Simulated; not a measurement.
# Single-point calculation of LiH₂Se (charge +1)

- system: LiH₂Se, charge +1, SMILES [Li+].[SeH2]
- method: RKS r2SCAN-D4/def2-TZVPPD

The geometry: rigid move from PBE0-D4/def2-TZVP.

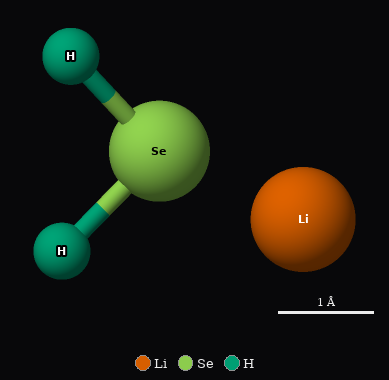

Figure 1. The structure as given in the input (ball-and-stick view, seen at a tilt). Sticks mark near contacts. Bond lengths as drawn: H–Se 1.47 Å.

Key numbers

- outcome: converged
- total energy: −65580.6998 eV
- mean-field energy: −65580.6846 eV
- dispersion energy: −0.0151 eV
- SCF solution under orbital rotations: stable
- hardware: 2 threads of Arm Neoverse V2, 23 GiB of memory available, shared host
- wall time: 2.1 s (CPU time 3.9 s)
- peak memory: 0.28 GiB

Input file
```yaml
crystal:
  periodic: [false, false, false]
  atoms:
    - {symbol: Li, position_ang: [0.222015, -0.091637, -2.031228]}
    - {symbol: Se, position_ang: [-0.735579, 0.029085, 0.969747]}
    - {symbol: H, position_ang: [0.178249, -0.981119, 1.524956]}
    - {symbol: H, position_ang: [0.128988, 1.128957, 1.424343]}
basis:
  gaussian: {orbitals: "def2-TZVPPD.json"}
total_charge: 1
hamiltonian: {xc: r2scan, dispersion: d4}
```

Launched with:
```bash
dft run in.yaml --threads 2 --pin off --events-out ev --progress --plain --max-ram 5222MiB
```

Output
```
Functional definition: r2SCAN
  name "r2SCAN"
  cite "Furness, Kaplan, Ning, Perdew & Sun, J. Phys. Chem. Lett. 11, 8208 (2020) doi:10.1021/acs.jpclett.0c02405"
  cite "Furness, Kaplan, Ning, Perdew & Sun, J. Phys. Chem. Lett. 11, 9248 (2020) doi:10.1021/acs.jpclett.0c03077"
  parent r2scan
  parameter k0 = 0.174
  parameter k1 = 0.065
  parameter a1 = 4.9479
  exchange = r2scan_x(k0 = k0, k1 = k1, a1 = a1)
  correlation = r2scan_c
697 factors; their error is unknown
mean field evaluation 1: about -65577.9369 eV, gradient 3.0e1 eV
mean field evaluation 2: about -65578.0583 eV, gradient 3.9e1 eV
mean field evaluation 4: about -65580.6964 eV, gradient 9.4e-1 eV
mean field evaluation 8: about -65580.6846 eV, gradient 1.5e-2 eV
mean field -65580.68462957 eV, -2410.0457079520 hartree, gradient 8.3e-6 eV, S^2 0.000000; 0 other end points of the search recorded, 0 dependent functions left out
reference -65580.68464318 eV, -2410.0457084521 hartree; 19, 19 occupied and 94, 94 virtual orbitals, 697 factors
Total energy: -65580.69976639 eV, -2410.0462642199 hartree
```
